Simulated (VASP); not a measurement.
# Where the states of TiC lie

Khamrabaevite (TiC), cubic, space group Fm3̄m (No. 225), a = 4.295 Å. Calculated in VASP with the PBEsol functional (11 × 11 × 11 k-points). The cell was relaxed with PBEsol. Zero is the Fermi level.

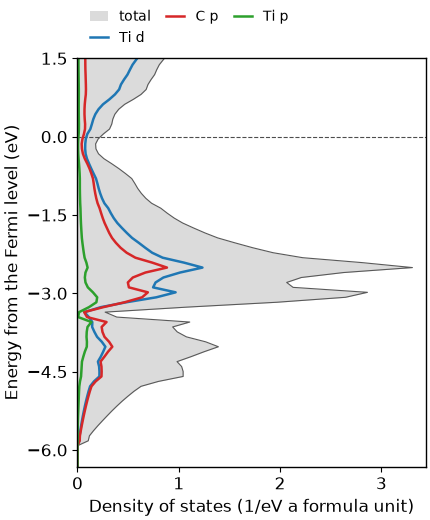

The density of states at the Fermi level is 0.23 per eV and formula unit; within 0.3 eV of it the states are a mix of Ti d (40 %) and C p (25 %). The filled states reach without a break from zero down to about −5.8 eV and hold 6 electrons a formula unit. The run's other 10 electrons a formula unit lie deeper. Shares are parts of the total, and like the curves by orbital they count only what lies inside spheres round the atoms.

Run time: 14 s on 2 MPI ranks of AMD EPYC 7R43 (Zen 3), shared host (VASP, SCF and DOS, PBEsol, TiC, 2 atoms, k-mesh 11×11×11, cutoff 520 eV).
